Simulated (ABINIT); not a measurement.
## RbCl (Fm-3m): changed settings of a GW run in ABINIT

A base run on RbCl (Fm-3m), then changed inputs.

Program: ABINIT 10.8.3. Level of theory: PBE and many-body steps on it, plane waves. Results are calculated unless marked as measured.

## (1) The starting structure

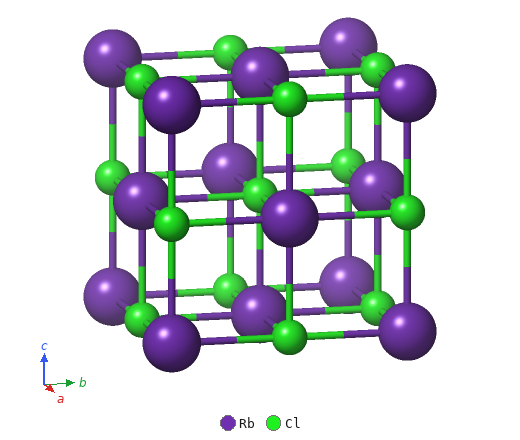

Start, viewed slightly off an axis; rubidium purple, chlorine green. This picture shows the conventional cell, with its axes. Some periodic images of atoms are drawn too.

The cell and positions come from the Crystallography Open Database and are kept as given unless a step says otherwise.

## (2) Screening, 4×4×4 mesh, 275 bands, screening to 217.7 eV

This step: ABINIT 10.8.3; RPA screening on PBE, plane waves, norm-conserving pseudopotentials.

The RPA dielectric matrix is built and inverted for each q.

run.abi

```
acell 3*1.0 Angstrom
rprim 
  -0.000000000000 3.289500000000 3.289500000000
  3.289500000000 -0.000000000000 3.289500000000
  3.289500000000 3.289500000000 -0.000000000000
ntypat 2
znucl 37 17
natom 2
typat 1 2
xred 
  0.000000000000 0.000000000000 0.000000000000
  0.500000000000 0.500000000000 0.500000000000
pp_dirpath "pseudos"
pseudos "Rb.upf, Cl.upf"
ecut 25
ngkpt 4 4 4
nshiftk 1
shiftk 0 0 0
kptopt 1
chksymbreak 0
istwfk *1
occopt 1
irdwfk 1
optdriver 3
nband 275
ecuteps 8
inclvkb 2
awtr 1
symchi 1
indata_prefix "in"
outdata_prefix "out"
tmpdata_prefix "tmp"
```

The run is started by

```
> OMP_NUM_THREADS=1 mpirun -n 4 abinit run.abi > log
```

Log:

```text
.Version 10.8.3 of ABINIT. v10.8.2 released Aug 2026.

 Symmetries : space group Fm -3 m (#225); Bravais cF (face-center cubic)
[... echo of the input left out ...]
== DATASET  1 ==================================================================
-   mpi_nproc: 4, omp_nthreads: 1 (-1 if OMP is not activated)

--- !DatasetInfo
iteration_state: {dtset: 1, }
dimensions: {natom: 2, nkpt: 8, mband: 275, nsppol: 1, nspinor: 1, nspden: 1, mpw: 2884, }
cutoff_energies: {ecut:  25.0, pawecutdg:  -1.0, }
electrons: {nelect:   1.60000000E+01, charge:   0.00000000E+00, occopt:   1.00000000E+00, tsmear:   1.00000000E-02, }

 SCREENING: Calculation of the susceptibility and dielectric matrices

 Based on a program developped by R.W. Godby, V. Olevano, G. Onida, and L. Reining.
 Incorporated in ABINIT by V. Olevano, G.-M. Rignanese, and M. Torrent.
.Using double precision arithmetic ; gwpc =  8

[... cell and pseudopotentials left out ...]
--------------------------------------------------------------------------------

 ==== K-mesh for the wavefunctions ====
 Number of points in the irreducible wedge :     8
[... list of points left out ...]
 Together with 48 symmetry operations and time-reversal symmetry
 yields    64 points in the full Brillouin Zone.

 ==== Q-mesh for the screening function ====
 Number of points in the irreducible wedge :     8
[... list of points left out ...]
 Together with 48 symmetry operations and time-reversal symmetry
 yields    64 points in the full Brillouin Zone.

 setmesh: FFT mesh size selected  =    32x   32x   32
          total number of points  =        32768

 vcoul_init : cutoff-mode = AUXILIARY_FUNCTION
 q-points for optical limit:   1
     1)      0.000010    0.000020    0.000030

- screening: taking advantage of time-reversal symmetry
- Maximum band index for partially occupied states nbvw = 8
- Remaining bands to be divided among processors   nbcw = 267
- Number of bands treated by each node ~66

 Number of electrons calculated from density =   16.0000; Expected =   16.0000
 average of density, n =  0.033305
 r_s =    1.9281
 omega_plasma =   17.6038 [eV]

 calculating chi0 at frequencies [eV] :
  1    0.000000E+00    0.000000E+00
  2    0.000000E+00    1.760384E+01

--------------------------------------------------------------------------------
  q-point number  1        q = ( 0.000000, 0.000000, 0.000000) [r.l.u.]
--------------------------------------------------------------------------------
[... chi0 elements left out ...]
 For q-point:  0.000010 0.000020 0.000030
  dielectric constant =   2.1892
  dielectric constant without local fields =   2.6008

  Average fulfillment of the sum rule on Im[epsilon] for q-point    1 :     90.24  [%]
[... wings left out ...]
  q-point number  2        q = ( 0.250000, 0.000000, 0.000000) [r.l.u.]
--------------------------------------------------------------------------------
[... chi0 elements left out ...]
  Average fulfillment of the sum rule on Im[epsilon] for q-point    2 :     92.90  [%]

 [... 6 further q-points ...]
```

The job ended after 84 s (4 MPI ranks of Arm Neoverse V2, shared host; peak memory 1.7 GiB).

Numbers from this step:

* ε∞ with local fields, on this mesh, along the program's q direction: 2.189
* the same without local fields: 2.601
* plasma frequency: 17.60 eV
* plane waves in the screening matrix: 531

Local fields lower ε∞ by 16 %.

## (3) Base

The self-energy is evaluated for the states that the input lists, and the levels follow from it, in one-shot runs by the linearised quasiparticle equation.

This step: G0W0 on PBE, plane waves, norm-conserving pseudopotentials.

run.abi: that of step 2 with these lines changed.

```diff
@@ -23,8 +23,15 @@
 irdwfk 1
-optdriver 3
+optdriver 4
 nband 275
+gwcalctyp 0
+ecutsigx 25
+symsigma 1
+nkptgw 1
+kptgw 
+  0.0000000000 0.0000000000 0.0000000000
+bdgw 
+  6 12
 ecuteps 8
-inclvkb 2
-awtr 1
-symchi 1
+irdscr 1
+ppmodel 1
 indata_prefix "in"
```

Log:

```text
.Version 10.8.3 of ABINIT. v10.8.2 released Aug 2026.

 Symmetries : space group Fm -3 m (#225); Bravais cF (face-center cubic)
[... echo of the input left out ...]
== DATASET  1 ==================================================================
-   mpi_nproc: 4, omp_nthreads: 1 (-1 if OMP is not activated)

--- !DatasetInfo
iteration_state: {dtset: 1, }
dimensions: {natom: 2, nkpt: 8, mband: 275, nsppol: 1, nspinor: 1, nspden: 1, mpw: 2884, }
cutoff_energies: {ecut:  25.0, pawecutdg:  -1.0, }
electrons: {nelect:   1.60000000E+01, charge:   0.00000000E+00, occopt:   1.00000000E+00, tsmear:   1.00000000E-02, }

 SIGMA: Calculation of the GW corrections

 Based on a program developped by R.W. Godby, V. Olevano, G. Onida, and L. Reining.
 Incorporated in ABINIT by V. Olevano, G.-M. Rignanese, and M. Torrent.
.Using double precision arithmetic ; gwpc =  8

[... cell and pseudopotentials left out ...]
--------------------------------------------------------------------------------

 ==== K-mesh for the wavefunctions ====
 Number of points in the irreducible wedge :     8
[... list of points left out ...]
 Together with 48 symmetry operations and time-reversal symmetry
 yields    64 points in the full Brillouin Zone.

 ==== Q-mesh for screening function ====
 Number of points in the irreducible wedge :     8
[... list of points left out ...]
 Together with 48 symmetry operations and time-reversal symmetry
 yields    64 points in the full Brillouin Zone.

 vcoul_init : cutoff-mode = AUXILIARY_FUNCTION
 q-points for optical limit:   1
     1)      0.000010    0.000020    0.000030
 setmesh: FFT mesh size selected  =    40x   40x   40
          total number of points  =        64000

 Number of electrons calculated from density =   16.0000; Expected =   16.0000
 average of density, n =  0.033305
 r_s =    1.9281
 omega_plasma =   17.6038 [eV]

 === KS Band Gaps ===
  >>>> For spin  1
   Minimum direct gap =   5.0027 [eV], located at k-point      :   0.0000  0.0000  0.0000
   Fundamental gap    =   5.0027 [eV], Top of valence bands at :   0.0000  0.0000  0.0000
                                       Bottom of conduction at :   0.0000  0.0000  0.0000
 SIGMA fundamental parameters:
 PLASMON POLE MODEL  1
 number of plane-waves for SigmaX                 2837
 number of plane-waves for SigmaC and W            531
 number of plane-waves for wavefunctions          2837
 number of bands                                   275
 number of independent spin polarizations            1
 number of spinorial components                      1
 number of k-points in IBZ                           8
 number of q-points in IBZ                           8
 number of symmetry operations                      48
 number of k-points in BZ                           64
 number of q-points in BZ                           64
 number of frequencies for dSigma/dE                 9
 frequency step for dSigma/dE [eV]                0.25
 number of omega for Sigma on real axis              0
 max omega for Sigma on real axis  [eV]           0.00
 zcut for avoiding poles [eV]                     0.10

 EPSILON^-1 parameters (SCR file):
 dimension of the eps^-1 matrix on file            531
 dimension of the eps^-1 matrix used               531
 number of plane-waves for wavefunctions          2837
 number of bands                                   275
 number of q-points in IBZ                           8
 number of frequencies                               2
 number of real frequencies                          1
 number of imag frequencies                          1

 matrix elements of self-energy operator (all in [eV])

 Perturbative Calculation

--- !SelfEnergy_ee
iteration_state: {dtset: 1, }
kpoint     : [   0.000,    0.000,    0.000, ]
spin       : 1
KS_gap     :    5.003
QP_gap     :    7.857
Delta_QP_KS:    2.855
data: !SigmaeeData |
     Band     E0 <VxcDFT>   SigX SigC(E0)      Z dSigC/dE  Sig(E)    E-E0       E
        6  -1.409 -14.024 -18.548   1.752   0.805  -0.242 -16.256  -2.231  -3.640
        7  -1.409 -14.024 -18.548   1.752   0.805  -0.242 -16.256  -2.231  -3.640
        8  -1.409 -14.024 -18.548   1.752   0.805  -0.242 -16.256  -2.231  -3.640
        9   3.594  -6.590  -3.001  -2.877   0.875  -0.143  -5.967   0.623   4.217
       10   6.578  -7.734  -3.429  -2.921   0.871  -0.148  -6.528   1.206   7.784
       11   6.578  -7.734  -3.429  -2.921   0.871  -0.148  -6.528   1.206   7.784
       12   6.578  -7.734  -3.429  -2.921   0.871  -0.148  -6.528   1.206   7.784

== END DATASET(S) ==============================================================
================================================================================

 -outvars: echo values of variables after computation  --------
           etotal      0.0000000000E+00
            nband         275
             nkpt           8
          spgroup         225
 [... the other variables as echoed above ...]

 Calculation completed.
```

Wall time 43 s (4 MPI ranks); peak memory 2.1 GiB; 2.8 min of CPU time.

Numbers from this step:

| Quantity | Value |
| --- | --- |
| G0W0 gap on the points computed | 7.857 eV |
| starting gap on the mesh | 5.003 eV |
| k of the valence top | 0, 0, 0 |
| k of the conduction bottom | 0, 0, 0 |
| Z at the valence top | 0.805 |
| Z at the conduction bottom | 0.875 |
| least direct G0W0 gap on the computed points | 7.857 eV |

The gap on the mesh goes from 5.00 eV to 7.86 eV, a correction of +2.85 eV.

## (4) Scissors in G

run.abi: that of step 3 with these lines changed.

```diff
@@ -36,2 +36,3 @@
 ppmodel 1
+mbpt_sciss 0.5 eV
 indata_prefix "in"
```

Log:

```text
.Version 10.8.3 of ABINIT. v10.8.2 released Aug 2026.

 Symmetries : space group Fm -3 m (#225); Bravais cF (face-center cubic)
[... echo of the input left out ...]
== DATASET  1 ==================================================================
-   mpi_nproc: 4, omp_nthreads: 1 (-1 if OMP is not activated)

--- !DatasetInfo
iteration_state: {dtset: 1, }
dimensions: {natom: 2, nkpt: 8, mband: 275, nsppol: 1, nspinor: 1, nspden: 1, mpw: 2884, }
cutoff_energies: {ecut:  25.0, pawecutdg:  -1.0, }
electrons: {nelect:   1.60000000E+01, charge:   0.00000000E+00, occopt:   1.00000000E+00, tsmear:   1.00000000E-02, }

 SIGMA: Calculation of the GW corrections

 Based on a program developped by R.W. Godby, V. Olevano, G. Onida, and L. Reining.
 Incorporated in ABINIT by V. Olevano, G.-M. Rignanese, and M. Torrent.
.Using double precision arithmetic ; gwpc =  8

[... cell and pseudopotentials left out ...]
--------------------------------------------------------------------------------

 ==== K-mesh for the wavefunctions ====
 Number of points in the irreducible wedge :     8
[... list of points left out ...]
 Together with 48 symmetry operations and time-reversal symmetry
 yields    64 points in the full Brillouin Zone.

 ==== Q-mesh for screening function ====
 Number of points in the irreducible wedge :     8
[... list of points left out ...]
 Together with 48 symmetry operations and time-reversal symmetry
 yields    64 points in the full Brillouin Zone.

 vcoul_init : cutoff-mode = AUXILIARY_FUNCTION
 q-points for optical limit:   1
     1)      0.000010    0.000020    0.000030
 setmesh: FFT mesh size selected  =    40x   40x   40
          total number of points  =        64000

 Number of electrons calculated from density =   16.0000; Expected =   16.0000
[...]
number of frequencies for dSigma/dE                 9
 frequency step for dSigma/dE [eV]                0.25
 number of omega for Sigma on real axis              0
 max omega for Sigma on real axis  [eV]           0.00
 zcut for avoiding poles [eV]                     0.10
 scissor energy [eV]                              0.50

 EPSILON^-1 parameters (SCR file):
 dimension of the eps^-1 matrix on file            531
 dimension of the eps^-1 matrix used               531
 number of plane-waves for wavefunctions          2837
 number of bands                                   275
 number of q-points in IBZ                           8
 number of frequencies                               2
 number of real frequencies                          1
 number of imag frequencies                          1

 matrix elements of self-energy operator (all in [eV])

 Perturbative Calculation

--- !SelfEnergy_ee
iteration_state: {dtset: 1, }
kpoint     : [   0.000,    0.000,    0.000, ]
spin       : 1
KS_gap     :    5.003
QP_gap     :    7.897
Delta_QP_KS:    2.894
data: !SigmaeeData |
     Band     E0 <VxcDFT>   SigX SigC(E0)      Z dSigC/dE  Sig(E)    E-E0       E
        6  -1.409 -14.024 -18.548   1.776   0.806  -0.241 -16.238  -2.214  -3.623
        7  -1.409 -14.024 -18.548   1.776   0.806  -0.241 -16.238  -2.214  -3.623
        8  -1.409 -14.024 -18.548   1.776   0.806  -0.241 -16.238  -2.214  -3.623
        9   3.594  -6.590  -3.001  -2.883   0.875  -0.143  -5.910   0.680   4.274
       10   6.578  -7.734  -3.429  -2.927   0.872  -0.147  -6.469   1.265   7.843
       11   6.578  -7.734  -3.429  -2.927   0.872  -0.147  -6.469   1.265   7.843
       12   6.578  -7.734  -3.429  -2.927   0.872  -0.147  -6.469   1.265   7.843

== END DATASET(S) ==============================================================
================================================================================

 -outvars: echo values of variables after computation  --------
           etotal      0.0000000000E+00
            nband         275
             nkpt           8
          spgroup         225
 [... the other variables as echoed above ...]

 Calculation completed.
```

It took 43 s on 4 MPI ranks; peak memory 2.1 GiB.

Numbers from this step:

```
G0W0 gap on the points computed              : 7.897 eV
starting gap on the mesh                     : 5.003 eV
k of the valence top                         : 0, 0, 0
k of the conduction bottom                   : 0, 0, 0
Z at the valence top                         : 0.806
Z at the conduction bottom                   : 0.875
least direct G0W0 gap on the computed points : 7.897 eV
```

## (5) Broadening of the poles

run.abi: that of step 4 with these lines changed.

```diff
@@ -36,3 +36,3 @@
 ppmodel 1
-mbpt_sciss 0.5 eV
+zcut 0.5 eV
 indata_prefix "in"
```

Log:

```text
.Version 10.8.3 of ABINIT. v10.8.2 released Aug 2026.

 Symmetries : space group Fm -3 m (#225); Bravais cF (face-center cubic)
[... echo of the input left out ...]
== DATASET  1 ==================================================================
-   mpi_nproc: 4, omp_nthreads: 1 (-1 if OMP is not activated)

--- !DatasetInfo
iteration_state: {dtset: 1, }
dimensions: {natom: 2, nkpt: 8, mband: 275, nsppol: 1, nspinor: 1, nspden: 1, mpw: 2884, }
cutoff_energies: {ecut:  25.0, pawecutdg:  -1.0, }
[...]
10   6.578  -7.734  -3.429  -2.921   0.871  -0.148  -6.528   1.206   7.784
       11   6.578  -7.734  -3.429  -2.921   0.871  -0.148  -6.528   1.206   7.784
       12   6.578  -7.734  -3.429  -2.921   0.871  -0.148  -6.528   1.206   7.784

== END DATASET(S) ==============================================================
================================================================================

 -outvars: echo values of variables after computation  --------
           etotal      0.0000000000E+00
            nband         275
             nkpt           8
          spgroup         225
 [... the other variables as echoed above ...]

 Calculation completed.
```

Wall time 43 s (4 MPI ranks); peak memory 2.1 GiB.

Numbers from this step:

| Quantity | Value |
| --- | --- |
| G0W0 gap on the points computed | 7.857 eV |
| starting gap on the mesh | 5.003 eV |
| k of the valence top | 0, 0, 0 |
| k of the conduction bottom | 0, 0, 0 |
| least direct G0W0 gap on the computed points | 7.857 eV |

Against G0W0 in ABINIT (4×4×4 mesh, 275 bands, screening to 217.7 eV, Godby-Needs plasmon pole), the gap moves by +0.000 eV.

(Part 1 of 3 ends here.)

[Paths, hosts, dates, memory and timing lines, banners, echoed tables and standing remarks are left out of the program output.]

[Logs are printed without paths, hosts, clocks, repeated set-up lines and the standing remarks that a program may print on its own settings, such as how far it seeks lower states.]

[Runs of the session that timed out or met a known fault of the program may be left out.]

[Hosts, paths, dates, database ids (printed as entryN), source tags and the programs' standing remarks are cut or masked in the printed files.]

[G0W0 gaps are taken among the corrected bands and points alone; a level outside them can change the order at an edge.]

[Where the unnamed code stands beside ABINIT at settings called matched, ABINIT's density can come from a denser mesh and the files from another edition; pairs whose starting gaps differed by over 0.03 eV were left out, so agreement reads better than it is.]
